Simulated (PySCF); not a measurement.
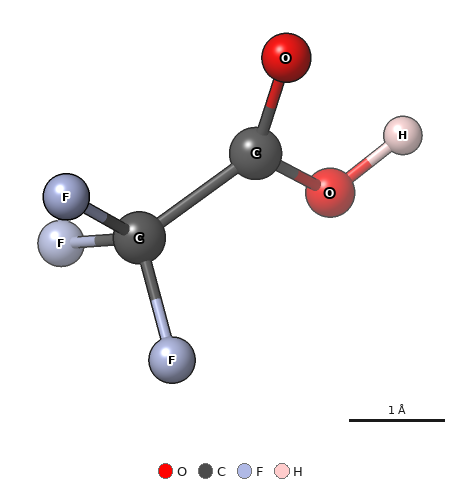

*The structure as given in the input (ball-and-stick view, seen at a tilt).*

Run report: C2HF3O2, geometry relaxation (part 1 of 4)

System: C2HF3O2.
Method: PBE0/def2-TZVP, RKS (PySCF 2.14.0).

### The input (run.py)
```python
# C2HF3O2
import numpy
from pyscf import gto, dft, symm
from pyscf.hessian import thermo
from pyscf.geomopt.geometric_solver import kernel as optimise

mol = gto.M(
    atom='''
O    1.692859  -0.883110   0.406221
C    0.973559   0.199520   0.009321
O    1.572179   1.230140  -0.273449
C   -0.539811  -0.035930  -0.028729
F   -1.039685  -0.386962   1.190319
F   -1.238691   1.064410  -0.424819
F   -0.886115  -1.037192  -0.886891
H    2.650969  -0.677210   0.411841
''',
    max_memory=2480,
    basis='def2-tzvp',
    verbose=4,
)

myscf = dft.RKS(mol, xc='pbe0')
myscf.max_cycle = 100
converged, mol_eq = optimise(myscf, maxsteps=100)
print('converged:', converged)
print(mol_eq.tostring())

myscf.reset(mol_eq)
mol = mol_eq
myscf.kernel()
etot = myscf.e_tot
print('E(%s) = %.9f' % ('PBE0', etot))
hess = myscf.Hessian().kernel()
modes = thermo.harmonic_analysis(mol, hess)
print('frequencies (1/cm)', numpy.round(modes['freq_wavenumber'], 1))
symm.geom.TOLERANCE = 1e-3  # for the symmetry number
th = thermo.thermo(myscf, modes['freq_au'], 298.15, 101325)
thermo.dump_thermo(mol, th)
```

Run on 1 thread of Intel Xeon @ 2.50GHz (Skylake/Cascade Lake), 12 GiB of memory available, shared host.

Run as:
```bash
OMP_NUM_THREADS=1 python run.py
```

### Log
```
PySCF version 2.14.0

[INPUT] num. atoms = 8
[INPUT] num. electrons = 56
[INPUT] charge = 0
[INPUT] spin (= nelec alpha-beta = 2S) = 0
[INPUT] symmetry False subgroup None
[INPUT] Mole.unit = angstrom
[INPUT] Symbol           X                Y                Z      unit          X                Y                Z       unit  Magmom
[INPUT]  1 O      1.692859000000  -0.883110000000   0.406221000000 AA    3.199039877505  -1.668836037865   0.767646436047 Bohr   0.0
[INPUT]  2 C      0.973559000000   0.199520000000   0.009321000000 AA    1.839759876105   0.377038156373   0.017614137207 Bohr   0.0
[INPUT]  3 O      1.572179000000   1.230140000000  -0.273449000000 AA    2.970987728793   2.324627694872  -0.516743719036 Bohr   0.0
[INPUT]  4 C     -0.539811000000  -0.035930000000  -0.028729000000 AA   -1.020094949028  -0.067897859656  -0.054289941833 Bohr   0.0
[INPUT]  5 F     -1.039685000000  -0.386962000000   1.190319000000 AA   -1.964719905818  -0.731252200614   2.249376910866 Bohr   0.0
[INPUT]  6 F     -1.238691000000   1.064410000000  -0.424819000000 AA   -2.340786742964   2.011443384248  -0.802791562512 Bohr   0.0
[INPUT]  7 F     -0.886115000000  -1.037192000000  -0.886891000000 AA   -1.674514664869  -1.960008818590  -1.675981092342 Bohr   0.0
[INPUT]  8 H      2.650969000000  -0.677210000000   0.411841000000 AA    5.009605374712  -1.279741428817   0.778266696867 Bohr   0.0

nuclear repulsion = 330.482069253885
number of shells = 81
number of NR pGTOs = 330
number of NR cGTOs = 223
basis = def2-tzvp
ecp = {}
Create scanner for <class 'pyscf.grad.rks.Gradients'>
Create scanner for <class 'pyscf.dft.rks.RKS'>

#|     Arguments passed to driver run_optimizer():      |#
customengine              <pyscf.geomopt.geometric_solver.PySCFEngine object>
maxiter                   100
----------------------------------------------------------
Custom engine selected.
Bonds will be generated from interatomic distances less than 1.20 times sum of covalent radii
24 internal coordinates being used (instead of 24 Cartesians)
Internal coordinate system (atoms numbered from 1):
Distance 1-2
Distance 1-8
Distance 2-3
Distance 2-4
Distance 4-5
Distance 4-6
Distance 4-7
Angle 2-1-8
Angle 1-2-4
Angle 3-2-4
Angle 2-4-5
Angle 2-4-6
Angle 2-4-7
Angle 5-4-6
Angle 5-4-7
Angle 6-4-7
Out-of-Plane 2-1-3-4
Dihedral 8-1-2-3
Dihedral 8-1-2-4
Dihedral 1-2-4-5
Dihedral 1-2-4-6
Dihedral 1-2-4-7
Dihedral 3-2-4-5
Dihedral 3-2-4-6
Dihedral 3-2-4-7
Translation-X 1-8
Translation-Y 1-8
Translation-Z 1-8
Rotation-A 1-8
Rotation-B 1-8
Rotation-C 1-8
<class 'geometric.internal.Distance'> : 7
<class 'geometric.internal.Angle'> : 9
<class 'geometric.internal.OutOfPlane'> : 1
<class 'geometric.internal.Dihedral'> : 8
<class 'geometric.internal.TranslationX'> : 1
<class 'geometric.internal.TranslationY'> : 1
<class 'geometric.internal.TranslationZ'> : 1
<class 'geometric.internal.RotationA'> : 1
<class 'geometric.internal.RotationB'> : 1
<class 'geometric.internal.RotationC'> : 1
> ===== Optimization Info: ====
> Job type: Energy minimization
> Maximum number of optimization cycles: 100
> Initial / maximum trust radius (Angstrom): 0.100 / 0.300
> Convergence Criteria:
> Will converge when all 5 criteria are reached:
>  |Delta-E| < 1.00e-06
>  RMS-Grad  < 3.00e-04
>  Max-Grad  < 4.50e-04
>  RMS-Disp  < 1.20e-03
>  Max-Disp  < 1.80e-03
> === End Optimization Info ===

Geometry optimization cycle 1
Cartesian coordinates (Angstrom)
 Atom        New coordinates             dX        dY        dZ
   O   1.692859  -0.883110   0.406221    0.000000  0.000000 -0.000000
   C   0.973559   0.199520   0.009321    0.000000  0.000000  0.000000
   O   1.572179   1.230140  -0.273449    0.000000  0.000000  0.000000
   C  -0.539811  -0.035930  -0.028729    0.000000  0.000000  0.000000
   F  -1.039685  -0.386962   1.190319    0.000000  0.000000  0.000000
   F  -1.238691   1.064410  -0.424819    0.000000  0.000000  0.000000
   F  -0.886115  -1.037192  -0.886891    0.000000  0.000000  0.000000
   H   2.650969  -0.677210   0.411841    0.000000  0.000000  0.000000

WARN: Mole.unit (angstrom) is changed to Bohr

New geometry
   1 O      1.692859000000  -0.883110000000   0.406221000000 AA    3.199039877505  -1.668836037865   0.767646436047 Bohr
   2 C      0.973559000000   0.199520000000   0.009321000000 AA    1.839759876105   0.377038156373   0.017614137207 Bohr
   3 O      1.572179000000   1.230140000000  -0.273449000000 AA    2.970987728793   2.324627694872  -0.516743719036 Bohr
   4 C     -0.539811000000  -0.035930000000  -0.028729000000 AA   -1.020094949028  -0.067897859656  -0.054289941833 Bohr
   5 F     -1.039685000000  -0.386962000000   1.190319000000 AA   -1.964719905818  -0.731252200614   2.249376910866 Bohr
   6 F     -1.238691000000   1.064410000000  -0.424819000000 AA   -2.340786742964   2.011443384248  -0.802791562512 Bohr
   7 F     -0.886115000000  -1.037192000000  -0.886891000000 AA   -1.674514664869  -1.960008818590  -1.675981092342 Bohr
   8 H      2.650969000000  -0.677210000000   0.411841000000 AA    5.009605374712  -1.279741428817   0.778266696867 Bohr

******** <class 'pyscf.scf.hf.RKS_Scanner'> ********
method = RKS_Scanner
initial guess = minao
damping factor = 0
level_shift factor = 0
DIIS = <class 'pyscf.scf.diis.CDIIS'>
diis_start_cycle = 1
diis_space = 8
diis_damp = 0
SCF conv_tol = 1e-09
SCF conv_tol_grad = None
SCF max_cycles = 100
direct_scf = True
direct_scf_tol = 1e-13
XC library pyscf.dft.libxc version 7.0.0
    S. Lehtola, C. Steigemann, M. J.T. Oliveira, and M. A.L. Marques.,  SoftwareX 7, 1–5 (2018)
XC functionals = pbe0
radial grids:
    Treutler-Ahlrichs [JCP 102, 346 (1995); DOI:10.1063/1.469408] (M4) radial grids

becke partition: Becke, JCP 88, 2547 (1988); DOI:10.1063/1.454033
pruning grids: <function nwchem_prune>
grids dens level: 3
symmetrized grids: False
atomic radii adjust function: <function treutler_atomic_radii_adjust>
small_rho_cutoff = 0
Set gradient conv threshold to 3.16228e-05
Initial guess from minao.
tot grids = 109000
init E= -527.4534165692
  HOMO = -0.375004778584998  LUMO = -0.088848261982303  gap/eV = 7.78672
cycle= 1 E= -526.17874267623  delta_E= 1.27  |g|= 1.34  |ddm|= 2.44
  HOMO = -0.22015134620705  LUMO = -0.079122648801988  gap/eV = 3.83759
cycle= 2 E= -525.221170484373  delta_E= 0.958  |g|= 2.73  |ddm|=  1.9
  HOMO = -0.353653664574273  LUMO = -0.0692498529069709  gap/eV = 7.73902
cycle= 3 E= -526.469338087281  delta_E= -1.25  |g|= 0.395  |ddm|=  1.4
  HOMO = -0.328559652252533  LUMO = -0.0669138027993519  gap/eV = 7.11975
cycle= 4 E= -526.491465701144  delta_E= -0.0221  |g|= 0.192  |ddm|= 0.295
  HOMO = -0.342952414584872  LUMO = -0.0713014716688214  gap/eV = 7.39200
cycle= 5 E= -526.497743946364  delta_E= -0.00628  |g|= 0.0234  |ddm|=  0.1
  HOMO = -0.340514891642659  LUMO = -0.0666544311600354  gap/eV = 7.45212
cycle= 6 E= -526.497851575508  delta_E= -0.000108  |g|= 0.0066  |ddm|= 0.0194
  HOMO = -0.341470809262336  LUMO = -0.0673078529024913  gap/eV = 7.46035
cycle= 7 E= -526.497859404538  delta_E= -7.83e-06  |g|= 0.00195  |ddm|= 0.00443
  HOMO = -0.341674863728308  LUMO = -0.0673309401363582  gap/eV = 7.46528
cycle= 8 E= -526.497859997941  delta_E= -5.93e-07  |g|= 0.000737  |ddm|= 0.00136
  HOMO = -0.341606525094932  LUMO = -0.0672731268535181  gap/eV = 7.46499
cycle= 9 E= -526.497860083398  delta_E= -8.55e-08  |g|= 0.000135  |ddm|= 0.000396
  HOMO = -0.341618497116777  LUMO = -0.0672838479336697  gap/eV = 7.46503
cycle= 10 E= -526.497860086674  delta_E= -3.28e-09  |g|= 4.56e-05  |ddm|= 0.00011
  HOMO = -0.341619706811105  LUMO = -0.0672843038314035  gap/eV = 7.46505
cycle= 11 E= -526.497860086961  delta_E= -2.88e-10  |g|= 2.27e-05  |ddm|= 3.19e-05
  HOMO = -0.3416216091371  LUMO = -0.0672829016367622  gap/eV = 7.46514
Extra cycle  E= -526.497860086761  delta_E= 2e-10  |g|= 4.16e-05  |ddm|= 3.41e-05
converged SCF energy = -526.497860086761

******** <class 'pyscf.grad.rhf.Gradients_Scanner'> for <class 'pyscf.scf.hf.RKS_Scanner'> ********
unit = Eh/Bohr
grid_response = False
--------------- RKS_Scanner gradients ---------------
         x                y                z
0 O     0.0253643036    -0.0012471546     0.0023169380
1 C    -0.0785033920    -0.0256169523     0.0023375496
2 O     0.0457359467     0.0312739808    -0.0065353406
3 C     0.0548136853     0.0059673883     0.0020962381
4 F    -0.0191301696    -0.0075948603     0.0209471043
5 F    -0.0275327783     0.0222317659    -0.0091190280
6 F    -0.0164150676    -0.0188810303    -0.0152384923
7 H     0.0156934303    -0.0058558603     0.0030238212
----------------------------------------------
cycle 1: E = -526.497860087  dE = -526.498  norm(grad) = 0.130298
Step    0 : Gradient = 4.607e-02/8.261e-02 (rms/max) Energy = -526.4978600868
Hessian Eigenvalues: 2.30000e-02 2.30000e-02 2.62972e-02 ... 5.24701e-01 5.31405e-01 9.32268e-01

Geometry optimization cycle 2
Cartesian coordinates (Angstrom)
 Atom        New coordinates             dX        dY        dZ
   O   1.591813  -0.903600   0.405015   -0.101046 -0.020490 -0.001206
   C   1.005327   0.230337   0.001891    0.031768  0.030817 -0.007430
   O   1.438495   1.307885  -0.308033   -0.133684  0.077745 -0.034584
   C  -0.494645  -0.037190  -0.024632    0.045166 -0.001260  0.004097
   F  -0.942766  -0.388161   1.192715    0.096919 -0.001199  0.002396
   F  -1.172416   1.048557  -0.414090    0.066275 -0.015853  0.010729
   F  -0.790625  -1.035114  -0.874587    0.095490  0.002078  0.012304
   H   2.549679  -0.753328   0.428179   -0.101290 -0.076118  0.016338
New geometry
   1 O      1.591813368232  -0.903599856622   0.405015089240 AA    3.008091307380  -1.707556255211   0.765367594979 Bohr
   2 C      1.005327388944   0.230337179559   0.001891322127 AA    1.899793430629   0.435274185671   0.003574080833 Bohr
   3 O      1.438494623285   1.307884526574  -0.308033108891 AA    2.718360869667   2.471543557782  -0.582098213102 Bohr
   4 C     -0.494644919192  -0.037190485946  -0.024632383944 AA   -0.934743426181  -0.070279832877  -0.046548459450 Bohr
   5 F     -0.942765862157  -0.388160994606   1.192714886272 AA   -1.781569279067  -0.733517972044   2.253904479746 Bohr
   6 F     -1.172416074074   1.048556733404  -0.414089803795 AA   -2.215545284038   1.981485052201  -0.782516320147 Bohr
   7 F     -0.790624633361  -1.035113883971  -0.874587413737 AA   -1.494064024387  -1.956081748441  -1.652730683954 Bohr
   8 H      2.549679331829  -0.753328149403   0.428178750274 AA    4.818195642621  -1.423583884297   0.809140570377 Bohr

******** <class 'pyscf.scf.hf.RKS_Scanner'> ********
method = RKS_Scanner
initial guess = minao
damping factor = 0
level_shift factor = 0
DIIS = <class 'pyscf.scf.diis.CDIIS'>
diis_start_cycle = 1
diis_space = 8
diis_damp = 0
SCF conv_tol = 1e-09
SCF conv_tol_grad = None
SCF max_cycles = 100
direct_scf = True
direct_scf_tol = 1e-13
XC library pyscf.dft.libxc version 7.0.0
    S. Lehtola, C. Steigemann, M. J.T. Oliveira, and M. A.L. Marques.,  SoftwareX 7, 1–5 (2018)
XC functionals = pbe0
radial grids:
    Treutler-Ahlrichs [JCP 102, 346 (1995); DOI:10.1063/1.469408] (M4) radial grids

becke partition: Becke, JCP 88, 2547 (1988); DOI:10.1063/1.454033
pruning grids: <function nwchem_prune>
grids dens level: 3
symmetrized grids: False
atomic radii adjust function: <function treutler_atomic_radii_adjust>
small_rho_cutoff = 0
Set gradient conv threshold to 3.16228e-05
tot grids = 109000
init E= -526.591240790253
  HOMO = -0.328145808558727  LUMO = -0.0352834386860152  gap/eV = 7.96919
cycle= 1 E= -526.505384625564  delta_E= 0.0859  |g|= 0.0599  |ddm|= 0.293
  HOMO = -0.343505618363775  LUMO = -0.0486440549371352  gap/eV = 8.02359
cycle= 2 E= -526.505389839946  delta_E= -5.21e-06  |g|= 0.0655  |ddm|= 0.0761
  HOMO = -0.34314198230344  LUMO = -0.0476967345092127  gap/eV = 8.03947
cycle= 3 E= -526.506041996616  delta_E= -0.000652  |g|= 0.0196  |ddm|= 0.0375
  HOMO = -0.34110290011424  LUMO = -0.0467890872132308  gap/eV = 8.00869
cycle= 4 E= -526.506093771111  delta_E= -5.18e-05  |g|= 0.00926  |ddm|= 0.0134
  HOMO = -0.342139909553705  LUMO = -0.0470709165610188  gap/eV = 8.02924
cycle= 5 E= -526.506107680761  delta_E= -1.39e-05  |g|= 0.00258  |ddm|= 0.00567
  HOMO = -0.342097356299806  LUMO = -0.0472137239470669  gap/eV = 8.02419
cycle= 6 E= -526.50610880283  delta_E= -1.12e-06  |g|= 0.0005  |ddm|= 0.00154
  HOMO = -0.342030013675902  LUMO = -0.047122466237834  gap/eV = 8.02484
cycle= 7 E= -526.506108849125  delta_E= -4.63e-08  |g|= 0.000162  |ddm|= 0.000384
  HOMO = -0.342039866645724  LUMO = -0.047133842685664  gap/eV = 8.02480
cycle= 8 E= -526.506108852976  delta_E= -3.85e-09  |g|= 4.05e-05  |ddm|= 8.94e-05
  HOMO = -0.342043160276102  LUMO = -0.0471380636716994  gap/eV = 8.02478
cycle= 9 E= -526.506108853216  delta_E= -2.39e-10  |g|= 6.79e-06  |ddm|= 2.36e-05
  HOMO = -0.342042953565851  LUMO = -0.0471377640705377  gap/eV = 8.02478
Extra cycle  E= -526.506108853212  delta_E= 3.87e-12  |g|= 7.86e-06  |ddm|= 7.41e-06
converged SCF energy = -526.506108853212

******** <class 'pyscf.grad.rhf.Gradients_Scanner'> for <class 'pyscf.scf.hf.RKS_Scanner'> ********
unit = Eh/Bohr
grid_response = False
--------------- RKS_Scanner gradients ---------------
         x                y                z
0 O    -0.0119959409    -0.0200023568     0.0054434032
1 C     0.0080216224    -0.0107959872     0.0040493483
2 O    -0.0088029228     0.0276969992    -0.0094198983
3 C     0.0294364689    -0.0003266304     0.0021774439
4 F    -0.0045382861    -0.0023059593     0.0073994348
5 F    -0.0083796826     0.0105312456    -0.0040040826
6 F    -0.0036027308    -0.0062905082    -0.0052456067
7 H    -0.0001041273     0.0017340554    -0.0005493946
----------------------------------------------
cycle 2: E = -526.506108853  dE = -0.00824877  norm(grad) = 0.0541926
Step    1 : Displace = 9.973e-02/1.582e-01 (rms/max) Trust = 1.000e-01 (=) Grad = 1.916e-02/3.055e-02 (rms/max) E (change) = -526.5061088532 (-8.249e-03) Quality = 0.473
Hessian Eigenvalues: 2.30000e-02 2.30000e-02 2.62973e-02 ... 5.29592e-01 7.91787e-01 8.64544e-01

Geometry optimization cycle 3
Cartesian coordinates (Angstrom)
 Atom        New coordinates             dX        dY        dZ
   O   1.619206  -0.885872   0.401146    0.027393  0.017727 -0.003869
   C   0.981539   0.202508   0.008940   -0.023788 -0.027829  0.007049
   O   1.488934   1.230720  -0.280309    0.050440 -0.077165  0.027725
   C  -0.534793  -0.047731  -0.022657   -0.040149 -0.010541  0.001976
   F  -0.961807  -0.388688   1.188023   -0.019041 -0.000527 -0.004692
   F  -1.159995   1.044630  -0.408208    0.012421 -0.003927  0.005882
   F  -0.812432  -1.031015  -0.871541   -0.021807  0.004099  0.003046
   H   2.561437  -0.676726   0.404415    0.011757  0.076603 -0.023764
New geometry
   1 O      1.619206209976  -0.885872434646   0.401146039500 AA    3.059856276050  -1.674056282783   0.758056150609 Bohr
   2 C      0.981539267513   0.202508496491   0.008940051682 AA    1.854840396106   0.382685596266   0.016894249219 Bohr
   3 O      1.488934414657   1.230719568618  -0.280308560361 AA    2.813678261142   2.325722920831  -0.529706409453 Bohr
   4 C     -0.534793498244  -0.047731364636  -0.022656630805 AA   -1.010613244879  -0.090199206713  -0.042814827126 Bohr
   5 F     -0.961806550126  -0.388687643407   1.188022590900 AA   -1.817550964551  -0.734513194041   2.245037326598 Bohr
   6 F     -1.159995489777   1.044629633982  -0.408207867964 AA   -2.192073781410   1.974063909830  -0.771401072345 Bohr
   7 F     -0.812431541533  -1.031014903847  -0.871541110686 AA   -1.535273108455  -1.948335798615  -1.646974005496 Bohr
   8 H      2.561436708929  -0.676725521623   0.404415096858 AA    4.840413865282  -1.278825897371   0.764233773701 Bohr

******** <class 'pyscf.scf.hf.RKS_Scanner'> ********
method = RKS_Scanner
initial guess = minao
damping factor = 0
level_shift factor = 0
DIIS = <class 'pyscf.scf.diis.CDIIS'>
diis_start_cycle = 1
diis_space = 8
diis_damp = 0
SCF conv_tol = 1e-09
SCF conv_tol_grad = None
SCF max_cycles = 100
direct_scf = True
direct_scf_tol = 1e-13
XC library pyscf.dft.libxc version 7.0.0
    S. Lehtola, C. Steigemann, M. J.T. Oliveira, and M. A.L. Marques.,  SoftwareX 7, 1–5 (2018)
XC functionals = pbe0
radial grids:
    Treutler-Ahlrichs [JCP 102, 346 (1995); DOI:10.1063/1.469408] (M4) radial grids
```

Run time: the PySCF run behind this (8 atoms in its input) took 97 min (wall time) on one thread of Intel Xeon Platinum 8259CL (Skylake/Cascade Lake). The machine was shared with other jobs, which can slow a run.
